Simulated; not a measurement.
## Single-point calculation of Hf₂Cu

Hf₂Cu (I4/mmm, 3 atoms in the cell), computed with DFT r2SCAN, scalar-relativistic, plane waves, PAW, no spin polarisation.

The structure derives from an entry of the Crystallography Open Database. It belongs to a series of runs on one base structure; here: the database's cell and atoms. Figures and captions count atoms from 1; the log counts them from 0 in places.

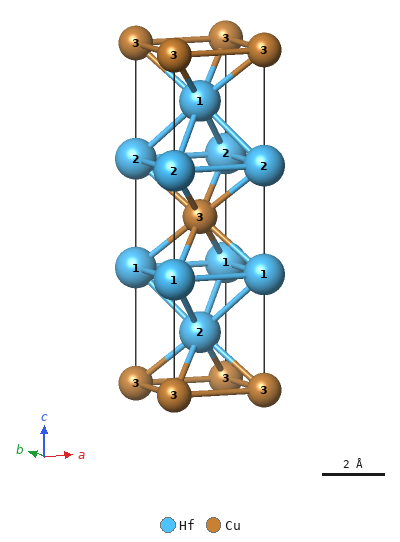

*The structure as given in the input (ball-and-stick view of the cell 2 times as large as that of the calculation, set on its symmetry axes, seen slightly off an axis; atoms are numbered from 1 in the order of the input). An atom can appear more than once, as a periodic image.*

Input file
```yaml
crystal:
  lattice:
    - [-1.58475, 1.58475, 5.56665]
    - [1.58475, -1.58475, 5.56665]
    - [1.58475, 1.58475, -5.56665]
  atoms:
    - { symbol: Hf, position: [0.34, 0.34, 0.0] }
    - { symbol: Hf, position: [0.66, 0.66, 0.0] }
    - { symbol: Cu, position: [0.0, 0.0, 0.0] }
basis:
  ecutwfc: 500
kpoints:
  mp_grid: { grid: [18, 18, 18] }
hamiltonian:
  xc: r2scan
scf:
  occupations: { method: gaussian, width: 0.1 }
output:
  forces: true
  stress: true
  eigenvalues: true
  populations: true
```

Machine: 1 thread of Arm Neoverse V1, 24 GiB of memory available, shared host.

Launched with:
```bash
dft run input.yaml --threads 1 --pin off --max-ram 2560MiB --backend cpu --events-out ev --progress --plain --runs-dir out
```

Log
```
basis.fft_grid_basis auto: the FFT boxes are laid along the combinations [[1, 0, 1], [0, 1, 1], [0, 0, 1]] of the cell's own vectors, 3.170, 3.170 and 6.001 Å long. The dense box has 24×24×45 points. Along the cell's own vectors, as sized, it would have 45×45×45, 3.52 times as many. Of the 16 symmetry operations that the crystal satisfies within crystal.symmetry.tolerance (time reversal apart; of a slab, those that keep its plane) the dense box along the cell's own vectors carries 16, and the one as laid loses 12 of those. basis.fft_grid_basis: typed keeps the cell's own vectors: state it where this run's energies or levels are differenced outside the engine with another run's, or held beside a run that keeps those vectors.
Engine: dft, aarch64-unknown-linux-gnu
Pseudopotentials: kind: paw
Pseudopotential: Hf, paw, valence charge 26, recommended cutoff 500 eV (meta_gga), Hf.paw
Pseudopotential: Cu, paw, valence charge 19, recommended cutoff 500 eV (meta_gga), Cu.paw
Functional definition: r2SCAN
  parameter k0 = 0.174
  parameter k1 = 0.065
  parameter a1 = 4.9479
  exchange = r2scan_x(k0 = k0, k1 = k1, a1 = a1)
  correlation = r2scan_c
Crystal: 3 atoms, lattice volume = 55.921 Å³
Basis set: ecut = 500 eV, 1405 PW (Γ), FFT grids on a1+a3, a2+a3, a3, exchange–correlation on 96×96×180 points (64 copies of the dense FFT grid, shifted against one another)
Bands: 43, of which v1, the nominal top of the filled ones, is band 36 counted from 1 (35 counted from 0)
Symmetry: 16 space group operations
Space group: I4/mmm (ITA 139), of the structure as read, at distance tolerance 3.8e-5 Å
k-points: 480 of 5832
Non-local potential: Hf, projectors of the file, l = 0: 3, l = 1: 2, l = 2: 2, l = 3: 3
Non-local potential: Cu, projectors of the file, l = 0: 3, l = 1: 2, l = 2: 3, l = 3: 1
PAW form: soft (Blöchl's): semilocal exchange-correlation on the pseudo side does not see the compensation charge
PAW frozen core: Hf, regenerated for the run's functional (the file was generated under x = pbe(κ = 0.804, μ = 0.2195149727645171), c = pbe(β = 0.06672455060314922))
PAW frozen core: Cu, regenerated for the run's functional (the file was generated under x = pbe(κ = 0.804, μ = 0.2195149727645171), c = pbe(β = 0.06672455060314922))
PAW one-centre angular grid: Hf, 974 points (default); XC on 160 Gauss nodes
PAW one-centre angular grid: Cu, 590 points (default); XC on 160 Gauss nodes
Initial density: superposition of atomic densities (neutral atoms: chi_scale 0, normalization atom), corrected by the library's trained network
Initial wavefunctions: pseudopotential atomic-orbital guess
Functional: x = r2scan, c = r2scan; τ floored in thin density (d = 2e-4 eV/Å³)
SCF iter   1: F=—  HF=-38097.787521 eV  |F-HF|=—  |Δ(HF+E_count)|=         —  Δρ=2.03e-2  dr2=1.39e-1  dr2_τ=4.04e-2  ethr=1.77e-3  ⟨swp⟩=4.6  Hψ=62270  notcnv=0  defer=3
preconditioner: auto → Kerker (q_TF=auto, 2.839 Å⁻¹)  [metal: Δε(μ)=0.007 eV  Ē_g=16.624 eV  σ=0.100 eV  W_gap=0.04  n_scr=24 (ndim 8)  ℏωp=38.1 eV  f_vac=0.000  D(μ)=1.36/eV (n_scr^D=10)]
SCF iter   2: F=—  HF=-38097.804616 eV  |F-HF|=—  |Δ(HF+E_count)|=   1.71e-2  Δρ=1.24e-2  dr2=6.02e-2  dr2_τ=2.64e-3  ethr=1.95e-4  ⟨swp⟩=2.0  Hψ=43910  notcnv=0  defer=1211
SCF iter   3: F=—  HF=-38097.792393 eV  |F-HF|=—  |Δ(HF+E_count)|=   1.22e-2  Δρ=7.22e-3  dr2=2.21e-2  dr2_τ=4.53e-4  ethr=8.49e-5  ⟨swp⟩=2.0  Hψ=38723  notcnv=0  defer=1211
SCF iter   4: F=—  HF=-38097.790947 eV  |F-HF|=—  |Δ(HF+E_count)|=   1.45e-3  Δρ=2.77e-3  dr2=5.06e-3  dr2_τ=2.03e-4  ethr=3.11e-5  ⟨swp⟩=1.8  Hψ=24383  notcnv=0  defer=1211
SCF iter   5: F=—  HF=-38097.791091 eV  |F-HF|=—  |Δ(HF+E_count)|=   1.44e-4  Δρ=1.61e-3  dr2=1.64e-3  dr2_τ=2.26e-5  ethr=7.12e-6  ⟨swp⟩=2.0  Hψ=24393  notcnv=0  defer=1211
SCF iter   6: F=—  HF=-38097.791124 eV  |F-HF|=—  |Δ(HF+E_count)|=   3.29e-5  Δρ=4.96e-4  dr2=1.86e-4  dr2_τ=3.92e-6  ethr=2.31e-6  ⟨swp⟩=2.0  Hψ=25186  notcnv=0  defer=1211
SCF iter   7: F=—  HF=-38097.791109 eV  |F-HF|=—  |Δ(HF+E_count)|=   1.45e-5  Δρ=2.04e-4  dr2=1.58e-5  dr2_τ=1.71e-7  ethr=2.62e-7  ⟨swp⟩=2.0  Hψ=31916  notcnv=0  defer=1211
SCF iter   8: F=—  HF=-38097.791112 eV  |F-HF|=—  |Δ(HF+E_count)|=   2.23e-6  Δρ=3.20e-5  dr2=6.46e-7  dr2_τ=8.31e-8  ethr=2.22e-8  ⟨swp⟩=2.0  Hψ=29297  notcnv=0  defer=1211
SCF iter   9: F=—  HF=-38097.791112 eV  |F-HF|=—  |Δ(HF+E_count)|=   2.37e-7  Δρ=9.42e-6  dr2=5.83e-8  dr2_τ=2.68e-9  ethr=1.41e-10  ⟨swp⟩=8.1  Hψ=100217  notcnv=0
SCF iter  10: F=-38097.791112 eV  HF=-38097.791112 eV  |F-HF|=2.99e-9  |Δ(HF+E_count)|=   6.66e-9  Δρ=3.68e-6  dr2=8.73e-9  dr2_τ=3.66e-10  ethr=8.21e-11  ⟨swp⟩=4.4  Hψ=72829  notcnv=0
SCF 1 converged in 10 iterations: F = -38097.791112 eV  dr2 = 8.73e-9
  greatest PAW one-centre occupation: 1.000 electrons in one spin orbital (limit 2), on the Cu atom at site 2 (counted from 0), in its partial waves of l = 0
```

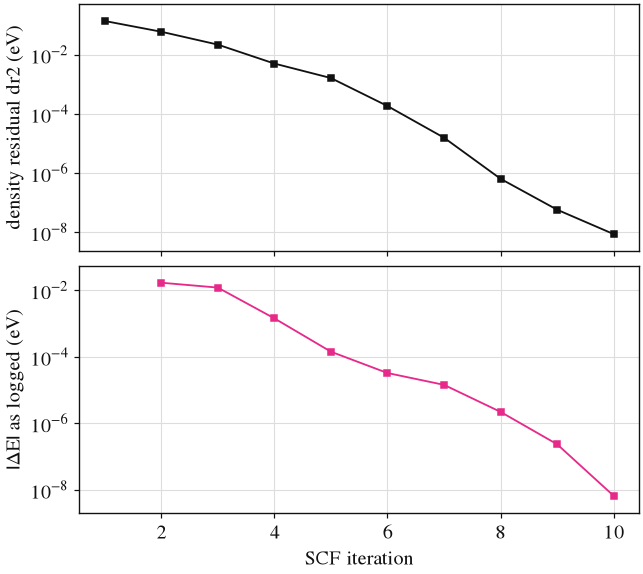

*Convergence of the self-consistent field: density residual dr2 and size of the energy change against the SCF iteration.*

The residual falls at every step.

```
SCF converged after 10 iterations
Free energy (F): -38097.791112 eV
Harris-Foulkes:  -38097.791112 eV  (|F-HF|=2.99e-9)
Internal energy: -38097.784177 eV  (E = F + TS)
E sigma→0 (E₀):  -38097.787644 eV
Entropy (-TS):   -0.006935 eV (-2.312 meV/atom)
Fermi energy:    19.324583 eV
--- Per-component energies (eV) ---
  E_band       = -322.300365
  E_kinetic    = 1148.814847
  E_local      = -14136.172690  (includes V_loc(G=0)·N_el)
  E_nonlocal   = -2106.633735
  E_hartree    = 6544.995747
  E_xc         = -651.202231
  E_vxc        = -712.717697  (∫ρ·V_xc dr)
  E_paw        = -15579.159878  (= ΣΔE_a)
  E_vpaw       = 2356.123068  (= ΣTr[D̂ρ^β])
  E_aug_tail   = 0.000130  (compensation charges beyond the density's cutoff)
  E_vtau       = 38.294734  (kinetic-family band-sum trace: ∫τ·v_τ [+ j·A + Jᵃ·Aᵃ] dr)
  E_ewald      = -13318.768303
  E_core_change = 0.341936  (= ΣΔE_core)
  E_smearing   = -0.006935  (= −TS)
  E_closure    = -0.000000  (closes the sum)
  Σ components = -38097.791112   (vs F -38097.791112, Δ=0.00e0)
--- Forces (eV/Å), atoms counted from 1 ---
  atom   1  Hf    -0.00000000     0.00000000     0.78410528
  atom   2  Hf     0.00000000    -0.00000000    -0.78410528
  atom   3  Cu     0.00000000     0.00000000     0.00000000
  max |Σ_I F_I| component: 1.11e-16 eV/Å
--- Stress (GPa, compression-positive) ---
       -0.328452       0.000000      -0.000000
        0.000000      -0.328452      -0.000000
       -0.000000       0.000000       0.498249
  P = ⅓ Tr σ = -0.0529 GPa (-0.529 kbar)
--- Band table (eV; the first three rows and the last of 480) ---
  k-point 0: bands = ["-97.5752", "-53.4026", "-53.4026", "-53.3331", "-44.2523", "-44.1650", "-12.5733", "-12.1565", "-12.1565", "-11.9600", "-11.8865", "-11.8865", "7.3256", "7.3463", "7.3463", "7.3496", "7.3620", "7.3675", "7.3692", "7.3692", "7.3855", "7.3944", "7.3944", "7.4094", "7.4094", "7.4151", "11.0758", "15.2545", "15.4000", "15.4124", "16.1411", "16.1411", "16.2795", "17.4568", "18.2054", "20.2739", "21.8309", "21.8309", "22.7489", "22.9454", "23.0572", "23.0572", "23.8593"]
  k-point 1: bands = ["-97.5752", "-53.4027", "-53.4027", "-53.3331", "-44.2497", "-44.1650", "-12.5688", "-12.1793", "-12.1711", "-11.9443", "-11.9047", "-11.8962", "7.3273", "7.3447", "7.3470", "7.3501", "7.3640", "7.3670", "7.3686", "7.3690", "7.3864", "7.3936", "7.3943", "7.4079", "7.4083", "7.4149", "11.2120", "15.2978", "15.4305", "15.4893", "16.1157", "16.1795", "16.2598", "17.5474", "18.1574", "20.2678", "21.5251", "21.7650", "22.1237", "23.0594", "23.2137", "23.3283", "24.3222"]
  k-point 2: bands = ["-97.5752", "-53.4031", "-53.4030", "-53.3330", "-44.2422", "-44.1648", "-12.5571", "-12.2276", "-12.2132", "-11.9548", "-11.9241", "-11.9164", "7.3320", "7.3426", "7.3488", "7.3502", "7.3657", "7.3666", "7.3682", "7.3685", "7.3887", "7.3923", "7.3938", "7.4034", "7.4053", "7.4136", "11.6092", "15.4185", "15.4855", "15.6764", "16.0549", "16.1983", "16.3553", "17.7882", "18.0192", "20.2313", "21.0763", "21.5092", "21.6068", "22.8173", "23.0884", "23.7895", "25.2325"]
  k-point 479: bands = ["-97.5752", "-53.4026", "-53.4026", "-53.3331", "-44.2499", "-44.1674", "-12.4980", "-12.1614", "-12.1614", "-12.0426", "-11.8814", "-11.8814", "7.3216", "7.3476", "7.3476", "7.3517", "7.3601", "7.3690", "7.3690", "7.3716", "7.3898", "7.3898", "7.3904", "7.4129", "7.4135", "7.4135", "12.5499", "12.9832", "15.1213", "15.2617", "16.1417", "16.1417", "16.2835", "17.8118", "18.3619", "20.1204", "21.0203", "21.0203", "23.2628", "23.8159", "25.0224", "25.1707", "25.1707"]
--- Löwdin populations: 3 sites ---
  site symbol       q [e]
     0     Hf     26.0057
     1     Hf     26.0057
     2     Cu     18.6172
  spilling = 0.005229 (of n_electrons = 71.000000)
```

File populations.tsv
```
# site	symbol	l	j	q
# orbitals = lowdin
# n_electrons = 71.000000
# spilling = 0.005229
0	Hf	0_5S	-	1.958693
0	Hf	0_6S	-	0.855918
0	Hf	1_5P	-	5.981315
0	Hf	2_5D	-	3.214325
0	Hf	3_4F	-	13.995487
1	Hf	0_5S	-	1.958693
1	Hf	0_6S	-	0.855918
1	Hf	1_5P	-	5.981315
1	Hf	2_5D	-	3.214325
1	Hf	3_4F	-	13.995487
2	Cu	0_3S	-	1.991881
2	Cu	0_4S	-	0.957717
2	Cu	1_3P	-	5.995886
2	Cu	2_3D	-	9.671760
```

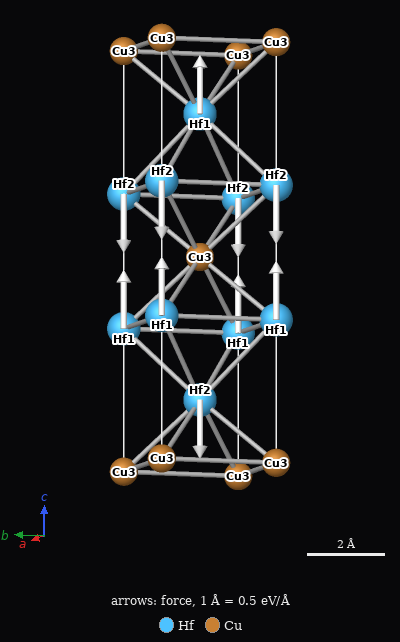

*Forces on the atoms as white arrows (ball-and-stick view of the cell 2 times as large as that of the calculation, set on its symmetry axes, seen at an oblique angle; atoms are numbered from 1 in the order of the input).*

The largest act on Hf1, Hf2 (0.78 eV/Å). The geometry is not a stationary point of this energy.

Summary

- outcome: converged
- space group (tolerance 0.01 Å): I4/mmm (139)
- electrons treated: 71
- free energy: −38097.7911 eV
- Fermi energy: 19.325 eV
- gap on the k-point mesh: none (metallic)
- pressure: −0.05 GPa
- largest force (length of the vector): 0.784 eV/Å
- wall time: 3.4 min
- peak memory: 1.2 GiB

Notes

Spin–orbit coupling is left out, which matters for Hf.
